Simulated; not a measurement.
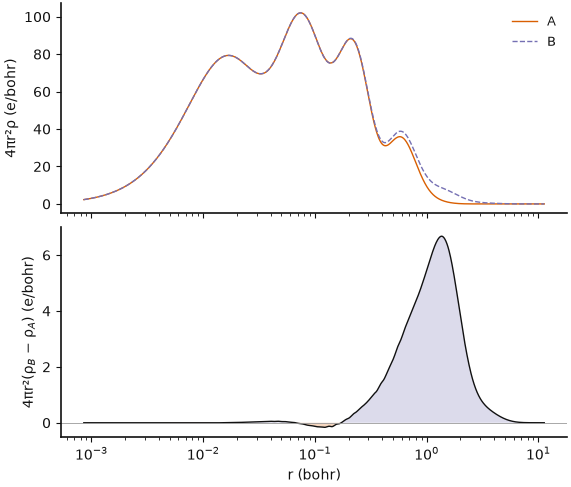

Two charge states of praseodymium were computed: Pr²⁺ in [Kr] 4d10 4f3 5s2 5p5 6s1 (4f5/2: 3, 5p1/2: 1, 5p3/2: 4); Pr¹³⁺ in [Kr] 4d9 5s1 (4d3/2: 4, 4d5/2: 5). The calculation used the in-house radial solver at this level: Dirac Kohn-Sham, PBE, spin-unpolarised, spherical densities, finite nucleus.

The plot shows both radial densities and the radial density of run B less that of run A; on the logarithmic r axis, areas aren't charges.

Which run is A and which is B? Where does the charge move?

A is Pr¹³⁺ in [Kr] 4d9 5s1 (4d3/2: 4, 4d5/2: 5); B is Pr²⁺ in [Kr] 4d10 4f3 5s2 5p5 6s1 (4f5/2: 3, 5p1/2: 1, 5p3/2: 4). B holds 11 electrons more than A where the difference is positive (most at r = 1.4 bohr) and hardly less anywhere, a net change of +11. The energy of B less that of A is −1351 eV.

Timing: of two timed runs behind this, the shorter needed 0.09 s of wall time and the longer 0.11 s, on one thread (processor not recorded).
